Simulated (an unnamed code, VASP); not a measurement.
## KTaO3 in two plane-wave programs

Wanted: the spread between two codes on one cell, functional and k mesh.

Calculated with the unnamed code; plane waves, with VASP 6.6.1 beside it; zone-centre phonons at LDA.

### 1. Set-up

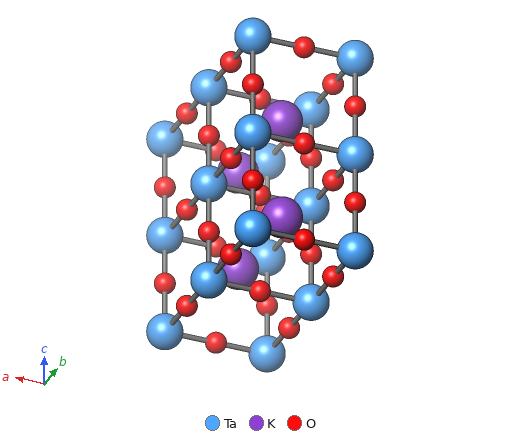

The starting structure, seen from a free direction (tantalum blue, potassium purple, oxygen red). 1×2×2 cells are drawn. Some periodic images of atoms are drawn too.

Coordinates:

```cif
data_structure
_symmetry_space_group_name_H-M 'P 1'
_symmetry_Int_Tables_number 1
_cell_length_a 3.9600
_cell_length_b 3.9600
_cell_length_c 3.9600
_cell_angle_alpha 90.000
_cell_angle_beta 90.000
_cell_angle_gamma 90.000
_cell_volume 62.10
loop_
_atom_site_label
_atom_site_type_symbol
_atom_site_fract_x
_atom_site_fract_y
_atom_site_fract_z
_atom_site_occupancy
Ta1 Ta 0.00000 0.00000 0.00000 1
K2 K 0.50000 0.50000 0.50000 1
O3 O 0.00000 0.00000 0.50000 1
O4 O 0.00000 0.50000 0.00000 1
O5 O 0.50000 0.00000 0.00000 1
```

### 2. VASP: zone-centre phonons, LDA

Second derivatives magnify differences that forces hide, and they need a tight electronic threshold.

Lines of VASP's logs that name or quote its potential files are left out.

File INCAR:

```
SYSTEM = KTaO3
PREC = Accurate
ENCUT = 520
EDIFF = 1E-08
NELM = 100
ISMEAR = 0
SIGMA = 0.03
LREAL = .FALSE.
ALGO = Normal
GGA = CA
NBANDS = 25
LORBIT = 11
LWAVE = .FALSE.
LCHARG = .FALSE.
KPAR = 4
IBRION = 8
LEPSILON = .TRUE.
ISIF = 2
```

File POSCAR:

```
KTaO3
1.0
    3.9600151627      0.0000000000      0.0000000000
    0.0000000000      3.9600151627      0.0000000000
    0.0000000000      0.0000000000      3.9600151627
Ta K O
1 1 3
Direct
    0.0000000000      0.0000000000      0.0000000000
    0.5000000000      0.5000000000      0.5000000000
    0.0000000000      0.0000000000      0.5000000000
    0.0000000000      0.5000000000      0.0000000000
    0.5000000000      0.0000000000      0.0000000000
```

File KPOINTS:

```
Automatic mesh
0
Gamma
6 6 6
0 0 0
```

Potentials, in the order of the species: Ta_pv, K_sv and O (LDA family, release 64).

On the command line:

```sh
mpirun -np 4 vasp_std
```

Numbers of over 12 decimals in the logs are rounded to 6 here.

Log:

```text
[banner, memory and clock lines left out]
running    4 mpi-ranks, on    1 nodes
 distrk:  each k-point on    1 cores,    4 groups
 distr:  one band on    1 cores,    1 groups

 POSCAR found type information on POSCAR TaK O
 POSCAR found :  3 types and       5 ions
 LDA part: xc-table for (Slater(with rela. corr.)+CA(PZ))
 , standard interpolation
 POSCAR, INCAR and KPOINTS ok, starting setup
 FFT: planning ... GRIDC
 FFT: planning ... GRID_SOFT
 FFT: planning ... GRID
 WAVECAR not read
 entering main loop
       N       E                     dE             d eps       ncg     rms          rms(c)
DAV:   1     0.329903009911E+03    0.32990E+03   -0.20905E+04  1000   0.154E+03
DAV:   2    -0.333987711151E+02   -0.36330E+03   -0.35355E+03  1172   0.441E+02
DAV:   3    -0.528017773739E+02   -0.19403E+02   -0.19340E+02  1479   0.982E+01
DAV:   4    -0.533026879579E+02   -0.50091E+00   -0.49990E+00  1607   0.114E+01
DAV:   5    -0.533069369031E+02   -0.42489E-02   -0.42475E-02  1373   0.958E-01    0.353E+01
DAV:   6    -0.453861980767E+02    0.79207E+01   -0.38385E+01  1250   0.424E+01    0.142E+01
DAV:   7    -0.451581914790E+02    0.22801E+00   -0.22414E+00  1330   0.963E+00    0.936E+00
DAV:   8    -0.450686549907E+02    0.89536E-01   -0.35895E-01  1276   0.499E+00    0.180E+00
DAV:   9    -0.450590687168E+02    0.95863E-02   -0.28386E-02  1288   0.130E+00    0.238E-01
DAV:  10    -0.450579419163E+02    0.11268E-02   -0.92886E-03  1363   0.656E-01    0.960E-02
DAV:  11    -0.450578784422E+02    0.63474E-04   -0.79178E-04  1386   0.193E-01    0.310E-02
DAV:  12    -0.450578802803E+02   -0.18381E-05   -0.27636E-05  1491   0.402E-02    0.667E-03
DAV:  13    -0.450578797954E+02    0.48482E-06   -0.25583E-06  1286   0.121E-02    0.376E-03
DAV:  14    -0.450578797663E+02    0.29157E-07   -0.23566E-07  1458   0.344E-03    0.103E-03
DAV:  15    -0.450578797648E+02    0.15070E-08   -0.19178E-08  1062   0.124E-03
   1 F= -.45057880E+02 E0= -.45057880E+02  d E =-.246717E-33
 Linear response reoptimize wavefunctions to high precision
DAV:   1    -0.450578797649E+02   -0.90949E-10   -0.45820E-09  1083   0.607E-04
DAV:   2    -0.450578797649E+02   -0.38199E-10   -0.55457E-10   827   0.172E-04
 Linear response G [H, r] |phi>, progress :
  Direction:   1
       N       E                     dE             d eps       ncg     rms
RMM:   1    -0.135016075676E+03   -0.13502E+03    0.71308E+02  1701   0.195E+02
RMM:   2    -0.129259788001E+03    0.57563E+01   -0.31110E+01  1675   0.347E+01
RMM:   3    -0.129785499729E+03   -0.52571E+00   -0.41645E+00  1973   0.741E+00
RMM:   4    -0.129853937947E+03   -0.68438E-01   -0.75798E-01  2164   0.236E+00
RMM:   5    -0.129870225061E+03   -0.16287E-01   -0.20099E-01  2267   0.106E+00
RMM:   6    -0.129876417146E+03   -0.61921E-02   -0.74906E-02  2339   0.531E-01
RMM:   7    -0.129878721567E+03   -0.23044E-02   -0.13356E-02  2375   0.301E-01
RMM:   8    -0.129878433842E+03    0.28772E-03   -0.68595E-03  2407   0.189E-01
RMM:   9    -0.129877914695E+03    0.51915E-03    0.24840E-02  2380   0.130E-01
RMM:  10    -0.129878274719E+03   -0.36002E-03   -0.80058E-03  2321   0.972E-02
RMM:  11    -0.129877766502E+03    0.50822E-03   -0.10647E-02  2260   0.769E-02
RMM:  12    -0.129877284054E+03    0.48245E-03    0.83922E-03  2223   0.646E-02
RMM:  13    -0.129877121671E+03    0.16238E-03    0.87004E-03  2202   0.573E-02
RMM:  14    -0.129876861332E+03    0.26034E-03    0.45685E-03  2215   0.530E-02
RMM:  15    -0.129877106021E+03   -0.24469E-03    0.12332E-02  2222   0.502E-02
RMM:  16    -0.129876993267E+03    0.11275E-03   -0.52725E-03  2235   0.485E-02
RMM:  17    -0.129877146367E+03   -0.15310E-03    0.13658E-02  2242   0.475E-02
RMM:  18    -0.129877034763E+03    0.11160E-03   -0.92764E-03  2252   0.467E-02
 Linear response G [H, r] |phi>, progress :
  Direction:   2
       N       E                     dE             d eps       ncg     rms
RMM:   1    -0.147741852208E+03   -0.14774E+03    0.55564E+02  1682   0.195E+02
RMM:   2    -0.148126912227E+03   -0.38506E+00   -0.34088E+01  1614   0.372E+01
RMM:   3    -0.148708816080E+03   -0.58190E+00   -0.46284E+00  2007   0.857E+00
RMM:   4    -0.148833878347E+03   -0.12506E+00   -0.79596E-01  2207   0.284E+00
RMM:   5    -0.148875188505E+03   -0.41310E-01   -0.15588E-01  2328   0.127E+00
RMM:   6    -0.148888371077E+03   -0.13183E-01   -0.40028E-02  2339   0.629E-01
RMM:   7    -0.148892070439E+03   -0.36994E-02   -0.66206E-03  2418   0.361E-01
RMM:   8    -0.148893322245E+03   -0.12518E-02    0.61524E-03  2429   0.222E-01
RMM:   9    -0.148893851966E+03   -0.52972E-03   -0.33908E-02  2407   0.156E-01
RMM:  10    -0.148894393922E+03   -0.54196E-03    0.24743E-03  2369   0.115E-01
RMM:  11    -0.148894581854E+03   -0.18793E-03    0.57814E-03  2306   0.932E-02
RMM:  12    -0.148895018436E+03   -0.43658E-03   -0.91704E-03  2263   0.792E-02
RMM:  13    -0.148895240171E+03   -0.22173E-03   -0.50000E-03  2249   0.709E-02
[...]
RMM:  23    -0.822328934314E+00   -0.72405E-06   -0.45136E-06  3934   0.272E-03    0.105E-04
 change of polarisation eV/A/(eV/A) component  3 :    -0.126    -0.236     1.581
 dielectric tensor                  component  3 :    -0.366    -0.689     5.608
 Linear response DOF=           4
 Linear response progress:
  Degree of freedom:   1/  4
[...]
RMM:   7    -0.306897437159E+00   -0.99242E-05   -0.20757E-05  4198   0.969E-03    0.153E-03
RMM:   8    -0.306895292686E+00    0.21445E-05   -0.11048E-05  4402   0.513E-03    0.916E-04
RMM:   9    -0.306892420036E+00    0.28727E-05    0.50146E-07  4350   0.324E-03    0.764E-04
RMM:  10    -0.306887602052E+00    0.48180E-05   -0.32270E-06  4308   0.239E-03    0.800E-05
RMM:  11    -0.306886886174E+00    0.71588E-06   -0.10627E-07  4479   0.180E-03    0.860E-05
RMM:  12    -0.306886426164E+00    0.46001E-06   -0.37680E-06  4578   0.152E-03    0.667E-05
RMM:  13    -0.306885463222E+00    0.96294E-06    0.16152E-07  4542   0.138E-03    0.575E-05
RMM:  14    -0.306885978844E+00   -0.51562E-06   -0.11596E-06  4593   0.129E-03    0.584E-05
RMM:  15    -0.306885559446E+00    0.41940E-06    0.66491E-07  4635   0.124E-03    0.717E-06
RMM:  16    -0.306885539381E+00    0.20064E-07   -0.60361E-07  4704   0.121E-03    0.871E-06
RMM:  17    -0.306885468402E+00    0.70980E-07    0.10203E-06  4712   0.119E-03    0.733E-06
RMM:  18    -0.306885325776E+00    0.14263E-06   -0.85180E-07  4734   0.118E-03    0.103E-05
RMM:  19    -0.306885405857E+00   -0.80082E-07   -0.46087E-08  4626   0.117E-03    0.107E-05
RMM:  20    -0.306885436261E+00   -0.30404E-07   -0.75583E-07  4544   0.117E-03    0.104E-05
RMM:  21    -0.306885357739E+00    0.78522E-07   -0.47680E-07  4501   0.117E-03    0.123E-05
 first order change of Fermi-energy  -0.64592E-02
 force on displaced ion       2 direction 1 :  -3.940  -0.000   0.000
 Born effective charge ion    2 direction 1 :   1.153   0.000   0.000
 Linear response progress:
  Degree of freedom:   3/  4
       N       E                     dE             d eps       ncg     rms          rms(c)
RMM:   1    -0.365554821008E+00   -0.36555E+00    0.22681E-01  6194   0.264E+00
RMM:   2    -0.359992228753E+00    0.55626E-02   -0.11190E-02  5398   0.458E-01    0.117E-01
RMM:   3    -0.361186814541E+00   -0.11946E-02   -0.20251E-03  5374   0.156E-01    0.578E-02
RMM:   4    -0.362616237419E+00   -0.14294E-02   -0.57563E-04  5361   0.106E-01    0.144E-02
RMM:   5    -0.362681613358E+00   -0.65376E-04   -0.74899E-05  6250   0.305E-02    0.422E-03
RMM:   6    -0.362692179045E+00   -0.10566E-04   -0.14009E-05  6961   0.104E-02    0.236E-03
RMM:   7    -0.362690096053E+00    0.20830E-05   -0.41301E-06  6756   0.518E-03    0.733E-04
RMM:   8    -0.362689474451E+00    0.62160E-06   -0.16773E-06  7203   0.294E-03    0.343E-04
RMM:   9    -0.362691064444E+00   -0.15900E-05   -0.17745E-06  7202   0.192E-03    0.166E-04
RMM:  10    -0.362690486577E+00    0.57787E-06   -0.26216E-07  7320   0.149E-03    0.581E-05
RMM:  11    -0.362690491554E+00   -0.49768E-08   -0.36474E-07  7453   0.126E-03    0.527E-05
RMM:  12    -0.362690551369E+00   -0.59815E-07   -0.10060E-06  7504   0.114E-03    0.172E-05
RMM:  13    -0.362690574530E+00   -0.23161E-07   -0.25630E-07  7567   0.106E-03    0.125E-05
RMM:  14    -0.362690579900E+00   -0.53703E-08   -0.90381E-07  7516   0.101E-03    0.111E-05
RMM:  15    -0.362690593046E+00   -0.13146E-07   -0.10842E-06  7481   0.983E-04    0.586E-06
RMM:  16    -0.362690553231E+00    0.39815E-07   -0.48710E-07  7435   0.962E-04    0.540E-06
RMM:  17    -0.362690538306E+00    0.14925E-07   -0.47569E-07  7411   0.950E-04    0.906E-06
RMM:  18    -0.362690576398E+00   -0.38092E-07   -0.81026E-07  7452   0.942E-04    0.137E-05
RMM:  19    -0.362690580775E+00   -0.43766E-08   -0.82109E-07  7256   0.937E-04    0.141E-05
RMM:  20    -0.362690523793E+00    0.56982E-07   -0.67783E-07  7224   0.934E-04    0.148E-05
RMM:  21    -0.362690555752E+00   -0.31959E-07   -0.57730E-07  7295   0.931E-04    0.123E-05
RMM:  22    -0.362690565586E+00   -0.98342E-08   -0.60327E-07  7298   0.930E-04    0.118E-05
RMM:  23    -0.362690614130E+00   -0.48544E-07   -0.99510E-07  7369   0.928E-04    0.112E-05
RMM:  24    -0.362690578711E+00    0.35419E-07   -0.86749E-07  7286   0.928E-04    0.112E-05
 first order change of Fermi-energy  -0.59676E-01
 force on displaced ion       3 direction 1 :  -4.269   0.000   0.000
 Born effective charge ion    3 direction 1 :  -1.713   0.000   0.000
 Linear response progress:
  Degree of freedom:   4/  4
       N       E                     dE             d eps       ncg     rms          rms(c)
RMM:   1    -0.378498249111E+00   -0.37850E+00    0.29872E-01  3898   0.288E+00
RMM:   2    -0.369369673024E+00    0.91286E-02   -0.11951E-02  3362   0.527E-01    0.202E-01
RMM:   3    -0.370531983162E+00   -0.11623E-02   -0.35669E-03  3195   0.246E-01    0.110E-01
RMM:   4    -0.372279919972E+00   -0.17479E-02   -0.11970E-03  3344   0.152E-01    0.376E-02
RMM:   5    -0.372632352507E+00   -0.35243E-03   -0.12416E-04  3656   0.493E-02    0.555E-03
RMM:   6    -0.372642212152E+00   -0.98596E-05   -0.24205E-05  3967   0.142E-02    0.368E-03
RMM:   7    -0.372618120839E+00    0.24091E-04   -0.56678E-06  3744   0.753E-03    0.917E-04
RMM:   8    -0.372628278052E+00   -0.10157E-04   -0.22444E-06  4042   0.385E-03    0.257E-04
RMM:   9    -0.372628457230E+00   -0.17918E-06   -0.55650E-06  4414   0.222E-03    0.143E-04
RMM:  10    -0.372628511840E+00   -0.54610E-07    0.14743E-06  4412   0.161E-03    0.423E-05
RMM:  11    -0.372627916072E+00    0.59577E-06   -0.54420E-07  4423   0.134E-03    0.259E-05
RMM:  12    -0.372628051951E+00   -0.13588E-06   -0.32090E-07  4617   0.119E-03    0.153E-05
RMM:  13    -0.372628024782E+00    0.27169E-07   -0.36496E-07  4532   0.111E-03    0.853E-06
RMM:  14    -0.372628049961E+00   -0.25179E-07   -0.14684E-07  4554   0.106E-03    0.484E-06
RMM:  15    -0.372628040116E+00    0.98451E-08   -0.28448E-07  4575   0.103E-03    0.428E-06
RMM:  16    -0.372628041023E+00   -0.90662E-09   -0.55393E-07  4580   0.101E-03    0.154E-06
RMM:  17    -0.372628008355E+00    0.32667E-07    0.51047E-07  4481   0.100E-03    0.266E-06
RMM:  18    -0.372628002747E+00    0.56085E-08   -0.66766E-07  4392   0.994E-04    0.177E-06
RMM:  19    -0.372628015117E+00   -0.12370E-07   -0.16956E-07  4367   0.991E-04    0.277E-06
RMM:  20    -0.372628015420E+00   -0.30392E-09   -0.55436E-07  4361   0.988E-04    0.286E-06
RMM:  21    -0.372628068906E+00   -0.53486E-07   -0.24953E-07  4484   0.987E-04    0.278E-06
RMM:  22    -0.372628028027E+00    0.40880E-07   -0.62355E-07  4424   0.985E-04    0.304E-06
 first order change of Fermi-energy   0.44398E-01
 force on displaced ion       3 direction 3 :  -0.000  -0.000 -13.823
 Born effective charge ion    3 direction 3 :   0.000   0.000  -6.606
 Born effective charges drift removed
 Linear response finished
```

(Continued in part 2 of 3.)

[Lines on the potential files, build, host, timing and source positions are cut from VASP's logs without a mark.]

[Logs are printed without paths, hosts, clocks, repeated set-up lines and the standing remarks that a program may print on its own settings, such as how far it seeks lower states.]

[Hosts, paths, dates, database ids (printed as entryN), source tags and the programs' standing remarks are cut or masked in the printed files.]
